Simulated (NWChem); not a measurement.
Run report: CuH2 (charge −1), property calculation (part 1 of 4)

The run: property calculation of CuH2, charge −1. Method and program: HSE06 (ITYH form)/x2c-TZVPall-2c, RKS, DKH3, COSMO solvent ethanol (NWChem 7.3.0).

The geometry comes from this level: GFN2-xTB.

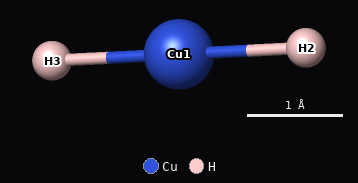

Fig. 1: The input geometry (ball-and-stick view, seen at a tilt; atoms are numbered from 1 in the order of the input). Sticks mark near contacts.

The input
```
start cuh2
title "CuH2 HSE06 (ITYH form)"
memory 2200 mb
charge -1

geometry units bohr noautosym nocenter noautoz
  Cu     0.00030236     0.00017008     0.00001890
  H     -0.03320249    -0.04096926     2.93410216
  H      0.03290013     0.04079919    -2.93412106
end

basis spherical bse
  Cu library x2c-TZVPall-2c
  H library x2c-TZVPall-2c
end

relativistic
  douglas-kroll dk3
end

cosmo
  solvent ethanol
end

dft
  xc xpbe96 1.0 xcampbe96 -0.25 cpbe96 1.0 srhfexch 0.25
  cam 0.11 cam_alpha 0.0 cam_beta 1.0
  grid coarse
  direct
  iterations 200
  mulliken
end

property
  dipole
  efieldgrad
end

task dft property
```

Run on 1 thread of INTEL XEON PLATINUM @ 2.30GHz (Emerald Rapids), 24 GiB of memory available, shared host.

Launched with:
```bash
nwchem cuh2.nw > cuh2.out
```

What the program printed
```
Northwest Computational Chemistry Package (NWChem) 7.3.0
             --------------------------------------------------------

           Job information
           ---------------

    nwchem branch   = 7.3.0
    use scalapack   = T
    input           = cuh2.nw
    prefix          = cuh2.
    data base       = ./cuh2.db
    status          = startup
    nproc           =        1

           Memory information
           ------------------

    heap     =     72089596 doubles =      550.0 Mbytes
    stack    =     72089601 doubles =      550.0 Mbytes
    global   =    144179200 doubles =     1100.0 Mbytes (distinct from heap & stack)
    total    =    288358397 doubles =     2200.0 Mbytes
    verify   = yes
    hardfail = no

           Directory information
           ---------------------

  0 permanent = .
  0 scratch   = .

                                NWChem Input Module
                                -------------------

                              CuH2 HSE06 (ITYH form)
                              ----------------------

                             Geometry "geometry" -> ""
                             -------------------------

 Output coordinates in a.u. (scale by  1.000000000 to convert to a.u.)

  No.       Tag          Charge          X              Y              Z
 ---- ---------------- ---------- -------------- -------------- --------------
    1 Cu                  29.0000     0.00030236     0.00017008     0.00001890
    2 H                    1.0000    -0.03320249    -0.04096926     2.93410216
    3 H                    1.0000     0.03290013     0.04079919    -2.93412106

      Atomic Mass
      -----------

      Cu                62.929800
      H                  1.007825

 Effective nuclear repulsion energy (a.u.)      19.9346918112

            Nuclear Dipole moment (a.u.)
            ----------------------------
        X                 Y               Z
 ---------------- ---------------- ----------------
     0.0084660800     0.0047622500     0.0005292000

            XYZ format geometry
            -------------------
     3
 geometry
 Cu                    0.00016000     0.00009000     0.00001000
 H                    -0.01757000    -0.02168000     1.55266011
 H                     0.01741000     0.02159000    -1.55267011

 ==============================================================================
                                internuclear distances
 ------------------------------------------------------------------------------
       center one      |      center two      | atomic units |       a.u.
 ------------------------------------------------------------------------------
    2 H                |   1 Cu               |     2.93456  |     2.93456
    3 H                |   1 Cu               |     2.93460  |     2.93460
 ------------------------------------------------------------------------------
                         number of included internuclear distances:          2
 ==============================================================================

 ==============================================================================
                                 internuclear angles
 ------------------------------------------------------------------------------
        center 1       |       center 2       |       center 3       |  degrees
 ------------------------------------------------------------------------------
    2 H                |   1 Cu               |   3 H                |   179.98
 ------------------------------------------------------------------------------
                            number of included internuclear angles:          1
 ==============================================================================

                      Basis "ao basis" -> "" (spherical)
                      -----
  [basis functions not shown]

 Summary of "ao basis" -> "" (spherical)
 ------------------------------------------------------------------------------
       Tag                 Description            Shells   Functions and Types
 ---------------- ------------------------------  ------  ---------------------
 Cu                      x2c-TZVPall-2c             18       54   6s7p4d1f
 H                       x2c-TZVPall-2c              4        6   3s1p

Douglas-Kroll integrals are switched on !

Integrals for the no-pair equation with
Douglas-Kroll Hamiltonian correct to third order in the external potential
will be computed (3rd-order Douglas-Kroll).

  pbe96 is a nonlocal functional; adding pw91lda local functional.
                              NWChem Property Module
                              ----------------------

                              CuH2 HSE06 (ITYH form)

  itol2e modified to match energy
  convergence criterion.

                                 NWChem DFT Module
                                 -----------------

                              CuH2 HSE06 (ITYH form)

 Summary of "ao basis" -> "ao basis" (spherical)
 ------------------------------------------------------------------------------
       Tag                 Description            Shells   Functions and Types
 ---------------- ------------------------------  ------  ---------------------
 Cu                      x2c-TZVPall-2c             18       54   6s7p4d1f
 H                       x2c-TZVPall-2c              4        6   3s1p

 in cosmo_initialize ...
 calling solv_data for solv:ethanol

 solvent parameters
 solvname_short: ethanol
 solvname_long:  ethanol
 dielec:       24.8520

          ---------------
          -cosmo- solvent
          ---------------
 Cosmo: York-Karplus, doi: 10.1021/jp992097l
 dielectric constant -eps-     =  24.85
 screen = (eps-1)/(eps    )    =   0.95976
 surface charge correction     = lagrangian

   van der Waals surface
 --------------------------

 ---------- ATOMIC COORDINATES (A.U.) ------------ VDWR(ANG.) --
     1    0.00030236    0.00017008    0.00001890     2.223
     2   -0.03320249   -0.04096926    2.93410216     1.300
     3    0.03290013    0.04079919   -2.93412106     1.300
 number of segments per atom =         32
 number of   points per atom =         32
 atom (   nspa,  nppa )
 ----------------------
    1 (     24,     0 )       0
    2 (     16,     0 )       0
    3 (     16,     0 )       0
 number of -cosmo- surface points =       56
 molecular surface =     64.449 angstrom**2
 molecular volume  =     49.433 angstrom**3
 G(cav/disp)       =      1.182 kcal/mol
 -lineq- algorithm             =   0
 -bem- low  level              =   2
 -bem- from -octahedral-
 gaussian surface charge width =   4.50000
 degree of switching           =   1.00000
 switching function tolerance  =   0.00010
 atomic radii =
 --------------
    1 29.000  2.223
    2  1.000  1.300
    3  1.000  1.300
 ...... end of -cosmo- initialization ......

  int_init: cando_txs set to always be  F
  Caching 1-el integrals
  itol2e modified to match energy
  convergence criterion.

            General Information
            -------------------
          SCF calculation type: DFT
          Wavefunction type:  closed shell.
          No. of atoms     :     3
          No. of electrons :    32
           Alpha electrons :    16
            Beta electrons :    16
          Charge           :    -1
          Spin multiplicity:     1
          Use of symmetry is: off; symmetry adaption is: off
          Maximum number of iterations: 200
          This is a Direct SCF calculation.
          AO basis - number of functions:    66
                     number of shells:    26
          Convergence on energy requested:  1.00D-07
          Convergence on density requested:  1.00D-05
          Convergence on gradient requested:  5.00D-04

              XC Information
              --------------
                     Hartree-Fock (Exact) Exchange  0.250
          PerdewBurkeErnzerhof Exchange Functional  1.000
                     CAM-PBE96 Exchange Functional -0.250
            Perdew 1991 LDA Correlation Functional  1.000 local
           PerdewBurkeErnz. Correlation Functional  1.000 non-local

           Range-Separation Parameters
           ---------------------------
           Alpha           :  0.00
           Beta            :  1.00
           Gamma           :  0.11
           Short-Range HF  :     T

             Grid Information
             ----------------
          Grid used for XC integration:  fine
          Radial quadrature: Mura-Knowles
          Angular quadrature: Lebedev.
          Tag              B.-S. Rad. Rad. Pts. Rad. Cut. Ang. Pts.
          ---              ---------- --------- --------- ---------
          Cu                  1.35      140           8.0       974
          H                   0.35       60          10.0       590
          Grid pruning is: on
          Number of quadrature shells:   260
          Spatial weights used:  Erf1

          Convergence Information
          -----------------------
          Convergence aids based upon iterative change in
          total energy or number of iterations.
          Levelshifting, if invoked, occurs when the
          HOMO/LUMO gap drops below (HL_TOL):  1.00D-02
          DIIS, if invoked, will attempt to extrapolate
          using up to (NFOCK): 10 stored Fock matrices.

                    Damping( 0%)  Levelshifting(0.5)       DIIS
                  --------------- ------------------- ---------------
          dE  on:    start            ASAP                start
          dE off:    2 iters        200 iters           200 iters

      Screening Tolerance Information
      -------------------------------
          Density screening/tol_rho:  1.00D-11
          AO Gaussian exp screening on grid/accAOfunc:  16
          CD Gaussian exp screening on grid/accCDfunc:  20
          XC Gaussian exp screening on grid/accXCfunc:  20
          Schwarz screening/accCoul:  1.00D-08

      Superposition of Atomic Density Guess
      -------------------------------------

 Sum of atomic energies:       -1634.53646368

 Renormalizing density from      31.00 to     32

      Non-variational initial energy
      ------------------------------

 Total energy =   -1685.450330
 1-e energy   =   -2413.880694
 2-e energy   =     708.495672
 HOMO         =       0.289159
 LUMO         =       0.312450

   Time after variat. SCF:      1.7

     ---------------------------------------------
      Total Density - Mulliken Population Analysis
     ---------------------------------------------

    Atom       Charge   Shell Charges
 -----------   ------   -------------------------------------------------------
    1 Cu  29    29.13   2.00  2.00  1.07  0.91  0.47  2.21 -0.33  6.28 -0.00  4.51  1.52  0.05 -0.12  3.26  2.77  1.78  0.74  0.00
    2 H    1     1.44   0.25  0.57  0.61  0.01
    3 H    1     1.44   0.25  0.57  0.61  0.01
   Time prior to 1st pass:      1.7

 Grid_pts file          = ./cuh2.gridpts.0
 Record size in doubles =  12289        No. of grid_pts per rec  =   3070
 Max. records in memory =     92        Max. recs in file   = *********

           Memory utilization after 1st SCF pass:
           Heap Space remaining (MW):       37.40            37402964
          Stack Space remaining (MW):       72.09            72089124

   convergence    iter        energy       DeltaE   RMS-Dens  Diis-err    time
 ---------------- ----- ----------------- --------- --------- ---------  ------
     COSMO gas phase
 d= 0,ls=0.0,diis     1  -1651.9334028605 -1.67D+03  1.81D-01  1.08D+02     3.5
 d= 0,ls=0.0,diis     2  -1646.6552238909  5.28D+00  9.50D-02  2.44D+02     5.3
 d= 0,ls=0.0,diis     3  -1655.4628490657 -8.81D+00  4.59D-02  4.48D+00     7.1
 d= 0,ls=0.0,diis     4  -1655.4639105182 -1.06D-03  3.22D-02  5.86D+00     8.8
 d= 0,ls=0.0,diis     5  -1655.7520873821 -2.88D-01  2.07D-03  1.83D-02    10.6
  Resetting Diis
 d= 0,ls=0.0,diis     6  -1655.7532158445 -1.13D-03  1.31D-04  4.84D-04    12.4
 d= 0,ls=0.0,diis     7  -1655.7532374021 -2.16D-05  1.75D-04  4.85D-05    14.2
 d= 0,ls=0.0,diis     8  -1655.7532105969  2.68D-05  1.28D-04  7.12D-04    16.0
 d= 0,ls=0.0,diis     9  -1655.7532397426 -2.91D-05  1.27D-05  1.46D-06    17.9
 d= 0,ls=0.0,diis    10  -1655.7532398361 -9.35D-08  1.46D-06  3.76D-08    19.7

           Memory utilization after 1st SCF pass:
           Heap Space remaining (MW):       37.40            37402812
          Stack Space remaining (MW):       72.09            72089124

   convergence    iter        energy       DeltaE   RMS-Dens  Diis-err    time
 ---------------- ----- ----------------- --------- --------- ---------  ------
     COSMO solvation phase
 d= 0,ls=0.0,diis     1  -1655.8493055636 -9.61D-02  9.36D-03  3.41D-03    21.6
 d= 0,ls=0.0,diis     2  -1655.8509977522 -1.69D-03  6.35D-04  5.40D-03    23.7
 d= 0,ls=0.0,diis     3  -1655.8511893002 -1.92D-04  3.56D-04  4.79D-03    25.7
 d= 0,ls=0.0,diis     4  -1655.8513632887 -1.74D-04  1.41D-04  1.27D-04    27.6
 d= 0,ls=0.0,diis     5  -1655.8513725413 -9.25D-06  2.16D-05  1.57D-05    29.4
 d= 0,ls=0.0,diis     6  -1655.8513732658 -7.25D-07  5.34D-06  2.34D-08    31.3
 d= 0,ls=0.0,diis     7  -1655.8513732692 -3.39D-09  7.09D-07  1.44D-08    33.2

         Total DFT energy =    -1655.851373269198
      One electron energy =    -2361.044642918164
           Coulomb energy =      747.100747293490
    Exchange-Corr. energy =      -68.721284609308
 Nuclear repulsion energy =       19.934691811249

             COSMO energy =        6.879115153536

 Numeric. integr. density =       31.999999321496

     Total iterative time =     31.5s

                                   COSMO solvation results
                                   -----------------------

                 gas phase energy =     -1655.753239836119
                 sol phase energy =     -1655.851373269198
 (electrostatic) solvation energy =         0.098133433078 (   61.58 kcal/mol)

                       DFT Final Molecular Orbital Analysis
                       ------------------------------------

 Vector    1  Occ=2.000000D+00  E=-3.268057D+02
              MO Center=  1.6D-04,  9.0D-05,  1.0D-05, r^2= 1.0D-03
   Bfn.  Coefficient  Atom+Function         Bfn.  Coefficient  Atom+Function
  ----- ------------  ---------------      ----- ------------  ---------------
     1      0.996905  1 Cu s

 Vector    2  Occ=2.000000D+00  E=-3.968025D+01
              MO Center=  1.6D-04,  9.0D-05,  1.0D-05, r^2= 1.8D-02
   Bfn.  Coefficient  Atom+Function         Bfn.  Coefficient  Atom+Function
  ----- ------------  ---------------      ----- ------------  ---------------
     2      1.038874  1 Cu s                  1     -0.327087  1 Cu s
     3      0.042782  1 Cu s

 Vector    3  Occ=2.000000D+00  E=-3.421049D+01
              MO Center=  1.6D-04,  9.0D-05,  1.0D-05, r^2= 1.5D-02
   Bfn.  Coefficient  Atom+Function         Bfn.  Coefficient  Atom+Function
  ----- ------------  ---------------      ----- ------------  ---------------
    12      0.860684  1 Cu pz                 9      0.127055  1 Cu pz
    18      0.026505  1 Cu pz

 Vector    4  Occ=2.000000D+00  E=-3.420750D+01
              MO Center=  1.6D-04,  9.0D-05,  1.0D-05, r^2= 1.5D-02
   Bfn.  Coefficient  Atom+Function         Bfn.  Coefficient  Atom+Function
  ----- ------------  ---------------      ----- ------------  ---------------
    10      0.681963  1 Cu px                11     -0.523646  1 Cu py
     7      0.101546  1 Cu px                 8     -0.077972  1 Cu py

 Vector    5  Occ=2.000000D+00  E=-3.420750D+01
              MO Center=  1.6D-04,  9.0D-05,  1.0D-05, r^2= 1.5D-02
   Bfn.  Coefficient  Atom+Function         Bfn.  Coefficient  Atom+Function
  ----- ------------  ---------------      ----- ------------  ---------------
    11      0.681855  1 Cu py                10      0.523554  1 Cu px
     8      0.101530  1 Cu py                 7      0.077959  1 Cu px
```

Cost: the NWChem run behind this (3 atoms in its input) took 34 s of wall time on one thread of Intel Xeon Platinum 8581C (Emerald Rapids). The machine was shared, so the time is rough.
